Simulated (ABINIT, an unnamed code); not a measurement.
# ZrSe2 (P-3m1): zone-centre phonons

Aim: the zone-centre modes of ZrSe2 (P-3m1).

Calculated with ABINIT 10.8.3; DFT LDA, scalar-relativistic, plane waves, JTH PAW pseudopotentials.

## 1. Set-up

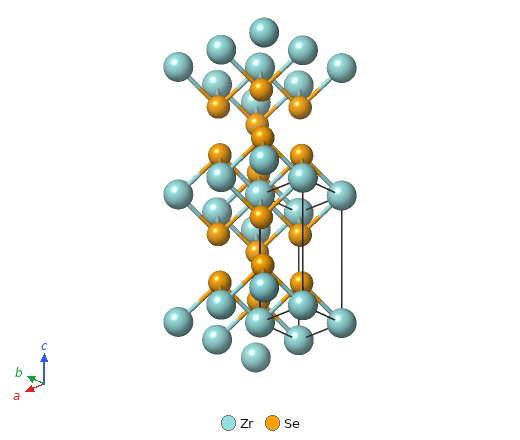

The starting structure, seen from a free direction (zirconium light teal, selenium orange). 2×2×2 cells are drawn. Bonds to atoms that aren't drawn are left out. Some periodic images of atoms are drawn too.

## 2. Relaxation

The harmonic expansion needs vanishing forces, and a free crystal bears no stress, so cell and atoms are brought to rest. Stress is more sensitive to the basis than forces are: the last 3 Ha under the cutoff are smoothed with ecutsm, and the cutoff is raised above that of the later runs.

The starting cell comes from a relaxation made beforehand in the unnamed code (LDA, PAW).

Contents of relax.abi:

```
# relaxation
ionmov 2
optcell 2
dilatmx 1.08
ntime 40
tolmxf 1.0d-05
tolvrs 1.0d-14
prtwf 0
prtden 0
chksymtnons 0

# basis, mesh and filling
ecut 24.0
ecutsm 3.0
pawecutdg 48.0
ngkpt 9 9 6
nshiftk 1
shiftk 0.0 0.0 0.0
istwfk *1
occopt 7
tsmear 0.01
nband 19
nstep 100
diemac 1000000.0
prtebands 0
prtgsr 0

# cell and atoms
acell 6.980177912 6.980177912 11.2406877
rprim 
    1.0 0.0 0.0
    -0.5 0.8660254038 0.0
    0.0 0.0 1.0
ntypat 2
znucl 40 34
natom 3
typat 1 2 2
xred 
    0.0 0.0 0.0
    2/3 1/3 0.7337809834
    1/3 2/3 0.2662190166
pp_dirpath "./pseudo"
pseudos "Zr.xml, Se.xml"
```

Launch:

```
> OMP_NUM_THREADS=1 mpirun -n 4 abinit relax.abi > relax.log
```

Numbers of over 12 decimals in the logs are rounded to 6 here.

relax.abo, the main output file:

```text
[banners, grids, parts of the stress and lines that vanish by symmetry left out]
- input  file    -> relax.abi
- output file    -> relax.abo
- root for input  files -> relaxi
[...]
Symmetries : space group P-3 m 1 (#164); Bravais hP (primitive hexag.)
[...]
mpw =        3381          nfft =       69984          nkpt =          62
[...]
== DATASET  1 ==================================================================
[...]
cutoff_energies: {ecut:  24.0, pawecutdg:  48.0, }
[...]
ETOT  1  -67.135200164147    -6.714E+01 1.845E-01 1.541E+01
 ETOT  2  -67.181915655509    -4.672E-02 2.328E-02 2.632E+00
 ETOT  3  -67.177999954879     3.916E-03 8.655E-03 3.287E-01
 ETOT  4  -67.177858133756     1.418E-04 2.552E-03 2.088E-02
 ETOT  5  -67.177786911967     7.122E-05 1.120E-03 1.882E-03
[...]
At SCF step   16       nres2   =  5.54E-15 < tolvrs=  1.00E-14 =>converged.
[...]
sigma(1 1)=  4.59694000E-06  sigma(3 2)=  0.00000000E+00
  sigma(2 2)=  4.59693971E-06  sigma(3 1)=  0.00000000E+00
  sigma(3 3)= -2.10144650E-06  sigma(2 1)=  0.00000000E+00
[...]
convergence: {deltae:  2.160E-12, res2:  5.542E-15, residm:  1.755E-05, diffor: null, }
etotal    :  -6.71777813E+01
[...]
ETOT  1  -67.177784062745    -6.718E+01 2.986E-01 4.646E-04
[...]
At SCF step   12       nres2   =  2.26E-15 < tolvrs=  1.00E-14 =>converged.
[...]
sigma(1 1)=  3.97172706E-06  sigma(3 2)=  0.00000000E+00
  sigma(2 2)=  3.97172677E-06  sigma(3 1)=  0.00000000E+00
  sigma(3 3)= -2.12471495E-06  sigma(2 1)=  0.00000000E+00
[...]
convergence: {deltae: -1.421E-14, res2:  2.263E-15, residm:  5.185E-07, diffor: null, }
etotal    :  -6.71777820E+01
[...]
ETOT  1  -67.177937151115    -6.718E+01 3.971E+01 3.567E-02
[...]
At SCF step   14       nres2   =  7.84E-16 < tolvrs=  1.00E-14 =>converged.
[...]
sigma(1 1)= -1.17411527E-06  sigma(3 2)=  0.00000000E+00
  sigma(2 2)= -1.17411557E-06  sigma(3 1)=  0.00000000E+00
  sigma(3 3)= -1.42489596E-06  sigma(2 1)=  0.00000000E+00
[...]
convergence: {deltae: -1.705E-13, res2:  7.838E-16, residm:  2.121E-08, diffor: null, }
etotal    :  -6.71777855E+01
[...]
ETOT  1  -67.177785712279    -6.718E+01 1.420E-07 3.319E-05
[...]
At SCF step   11       nres2   =  3.23E-15 < tolvrs=  1.00E-14 =>converged.
[...]
sigma(1 1)= -9.47735712E-07  sigma(3 2)=  0.00000000E+00
  sigma(2 2)= -9.47736008E-07  sigma(3 1)=  0.00000000E+00
  sigma(3 3)= -7.58302642E-07  sigma(2 1)=  0.00000000E+00
[...]
convergence: {deltae: -5.684E-14, res2:  3.227E-15, residm:  2.176E-08, diffor: null, }
etotal    :  -6.71777856E+01
[...]
ETOT  1  -67.177787284630    -6.718E+01 4.763E-08 3.354E-04
[...]
sigma(1 1)= -2.82384881E-08  sigma(3 2)=  0.00000000E+00
  sigma(2 2)= -2.82387841E-08  sigma(3 1)=  0.00000000E+00
[...]
convergence: {deltae: -1.918E-12, res2:  1.016E-15, residm:  8.540E-11, diffor: null, }
etotal    :  -6.71777858E+01
[...]
ETOT  1  -67.177785811870    -6.718E+01 1.228E-08 1.719E-06
[...]
convergence: {deltae:  6.537E-13, res2:  1.970E-15, residm:  1.711E-11, diffor: null, }
etotal    :  -6.71777858E+01
[...]
ETOT  1  -67.177786629369    -6.718E+01 9.743E+00 2.409E-04
[...]
convergence: {deltae:  1.137E-13, res2:  4.725E-15, residm:  1.082E-09, diffor: null, }
etotal    :  -6.71777859E+01
[...]
ETOT  1  -67.177787068136    -6.718E+01 1.861E-05 3.314E-04
[...]
convergence: {deltae:  1.705E-13, res2:  1.774E-15, residm:  7.387E-10, diffor: null, }
etotal    :  -6.71777860E+01
[...]
ETOT  1  -67.177787027964    -6.718E+01 1.259E-03 2.661E-04
[...]
At SCF step   11       nres2   =  9.63E-15 < tolvrs=  1.00E-14 =>converged.
[...]
sigma(2 2)=  1.38426402E-07  sigma(3 1)=  0.00000000E+00
  sigma(3 3)=  1.20439819E-07  sigma(2 1)=  0.00000000E+00
[...]
convergence: {deltae: -1.904E-12, res2:  9.632E-15, residm:  3.776E-10, diffor: null, }
etotal    :  -6.71777860E+01
[...]
ETOT  1  -67.177786051557    -6.718E+01 1.609E-07 8.571E-06
[...]
ETOT 10  -67.177786009571     2.174E-12 1.863E-10 2.417E-14
 ETOT 11  -67.177786009573    -1.663E-12 3.361E-10 1.461E-15
 At SCF step   11       nres2   =  1.46E-15 < tolvrs=  1.00E-14 =>converged.
[...]
sigma(1 1)=  1.61873609E-08  sigma(3 2)=  0.00000000E+00
  sigma(2 2)=  1.61870645E-08  sigma(3 1)=  0.00000000E+00
  sigma(3 3)=  7.08705967E-09  sigma(2 1)=  0.00000000E+00
[...]
convergence: {deltae: -1.663E-12, res2:  1.461E-15, residm:  3.361E-10, diffor: null, }
etotal    :  -6.71777860E+01
[...]
At Broyd/MD step  10, gradients are converged :
[...]
sigma(1 1)=  1.61873609E-08  sigma(3 2)=  0.00000000E+00
  sigma(2 2)=  1.61870645E-08  sigma(3 1)=  0.00000000E+00
  sigma(3 3)=  7.08705967E-09  sigma(2 1)=  0.00000000E+00
[...]
- sigma(1 1)=  4.76248601E-04  sigma(3 2)=  0.00000000E+00
- sigma(2 2)=  4.76239879E-04  sigma(3 1)=  0.00000000E+00
- sigma(3 3)=  2.08508494E-04  sigma(2 1)=  0.00000000E+00
[...]
fcart      5.1506229853E-29 -8.9211407011E-29 -0.0000000000E+00
           strten      1.6187360941E-08  1.6187064480E-08  7.0870596735E-09
================================================================================

[key lines of the parts left out:]
pressure_GPa:  -3.8700E-04
Total energy DC (eV): -2.29907073312787E+05
```

Run time: 8 min. Hardware: 4 MPI ranks of Intel Xeon at 2.70GHz, shared host.

Step by step:

| step | energy less that of the first step (eV) | largest force (eV/Å) | volume (Å³) |
| --- | --- | --- | --- |
| 1 | 0.0000 | 0.0131 | 70.28 |
| 2 | 0.0000 | 0.0132 | 70.27 |
| 3 | -0.0001 | 0.0111 | 70.14 |
| 4 | -0.0001 | 0.0084 | 70.14 |
| 5 | -0.0001 | 0.0021 | 70.15 |
| 6 | -0.0001 | 0.0017 | 70.15 |
| 7 | -0.0001 | 0.0011 | 70.14 |
| 8 | -0.0001 | 0.0014 | 70.12 |
| 9 | -0.0001 | 0.0006 | 70.11 |
| 10 | -0.0001 | 0.0001 | 70.10 |

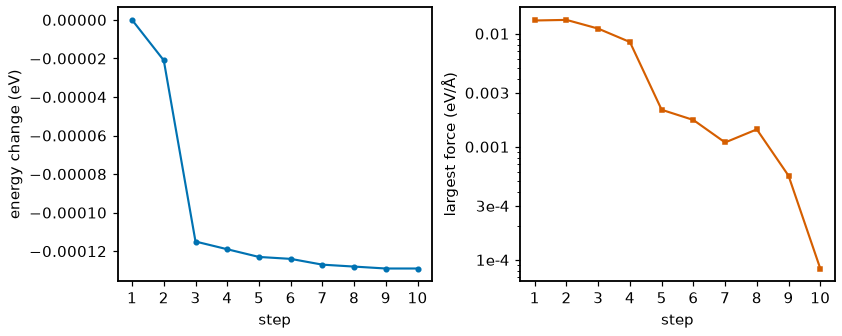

Energy and largest force along the relaxation.

| conventional cell, symmetrised | before | after | change |
| --- | --- | --- | --- |
| a (Å) | 3.694 | 3.689 | -0.1 % |
| b (Å) | 3.694 | 3.689 | -0.1 % |
| c (Å) | 5.948 | 5.950 | +0.0 % |
| volume (Å³/atom) | 23.43 | 23.37 | -0.3 % |

The relaxed structure:

```xyz
3
Lattice="3.6886 0.0000 0.0000 -1.8443 3.1944 0.0000 0.0000 0.0000 5.9497" Properties=species:S:1:pos:R:3 pbc="T T T"
Zr    0.0000    0.0000    0.0000
Se    1.8443    1.0648    4.3626
Se    0.0000    2.1296    1.5872
```

Read from the output:

```yaml
volume_per_atom: 23.37 Å³
pressure: -3.87e-4 GPa
gap_on_the_k_mesh: 0 eV
```

The volume changes by -0.3 % from the cell with which this run began.

## 3. Ground state

First-order wavefunctions inherit every error of the ground state, hence the very tight tolvrs. Occupations are smeared.

Contents of gs.abi:

```
# ground state
tolvrs 1.0d-16
prtden 1
prtwf 1

# basis, mesh and filling
ecut 18.0
pawecutdg 36.0
ngkpt 9 9 6
nshiftk 1
shiftk 0.0 0.0 0.0
istwfk *1
occopt 7
tsmear 0.01
nband 19
nstep 100
diemac 1000000.0
prtebands 0
prtgsr 0

# cell and atoms
acell 6.970406572 6.970406572 11.24336302
rprim 
    1.0 0.0 0.0
    -0.5 0.8660254038 0.0
    0.0 0.0 1.0
ntypat 2
znucl 40 34
natom 3
typat 1 2 2
xred 
    0.0 0.0 0.0
    2/3 1/3 0.7332368468
    1/3 2/3 0.2667631532
pp_dirpath "./pseudo"
pseudos "Zr.xml, Se.xml"
```

Launch:

```
> OMP_NUM_THREADS=1 mpirun -n 4 abinit gs.abi > gs.log
```

gs.abo, the main output file:

```text
[banners, grids, parts of the stress and lines that vanish by symmetry left out]
- input  file    -> gs.abi
- output file    -> gs.abo
- root for input  files -> gsi
[...]
Symmetries : space group P-3 m 1 (#164); Bravais hP (primitive hexag.)
[...]
mpw =        1762          nfft =       40500          nkpt =          62
[...]
== DATASET  1 ==================================================================
[...]
cutoff_energies: {ecut:  18.0, pawecutdg:  36.0, }
[...]
ETOT  1  -67.089315152942    -6.709E+01 7.181E-01 9.141E+00
 ETOT  2  -67.181456418688    -9.214E-02 3.405E-02 1.852E+00
 ETOT  3  -67.177724675208     3.732E-03 2.008E-03 2.854E-01
 ETOT  4  -67.177640463469     8.421E-05 1.931E-03 2.392E-02
 ETOT  5  -67.177490003709     1.505E-04 7.859E-04 1.289E-03
[...]
ETOT 18  -67.177486606285     2.274E-13 5.937E-06 2.853E-16
 ETOT 19  -67.177486606286    -6.111E-13 3.196E-06 6.711E-18
 At SCF step   19       nres2   =  6.71E-18 < tolvrs=  1.00E-16 =>converged.
[...]
sigma(1 1)=  5.95381909E-07  sigma(3 2)=  0.00000000E+00
  sigma(2 2)=  5.95381613E-07  sigma(3 1)=  0.00000000E+00
  sigma(3 3)=  5.14169552E-07  sigma(2 1)=  0.00000000E+00
[...]
convergence: {deltae: -6.111E-13, res2:  6.711E-18, residm:  3.196E-06, diffor: null, }
etotal    :  -6.71774866E+01
[...]
sigma(1 1)=  5.95381909E-07  sigma(3 2)=  0.00000000E+00
  sigma(2 2)=  5.95381613E-07  sigma(3 1)=  0.00000000E+00
  sigma(3 3)=  5.14169552E-07  sigma(2 1)=  0.00000000E+00
[...]
- sigma(1 1)=  1.75167405E-02  sigma(3 2)=  0.00000000E+00
- sigma(2 2)=  1.75167318E-02  sigma(3 1)=  0.00000000E+00
- sigma(3 3)=  1.51273905E-02  sigma(2 1)=  0.00000000E+00
[...]
fcart     -0.0000000000E+00 -2.3789708537E-28 -0.0000000000E+00
           strten      5.9538190900E-07  5.9538161252E-07  5.1416955177E-07
================================================================================

[key lines of the parts left out:]
pressure_GPa:  -1.6720E-02
Total energy DC (eV): -2.29907065165609E+05
```

Wall time 34 s (4 MPI ranks).

Numbers from this step:

* pressure: -0.01672 GPa

The cell stands at -0.017 GPa, close enough for phonons.

[end of part 1 of 3]

[Host names and launcher messages were left out of these logs when they were recorded.]

[Logs are printed without paths, hosts, clocks, repeated set-up lines and the standing remarks that a program may print on its own settings, such as how far it seeks lower states.]

[Hosts, paths, dates, database ids (printed as entryN), source tags and the programs' standing remarks are cut or masked in the printed files.]
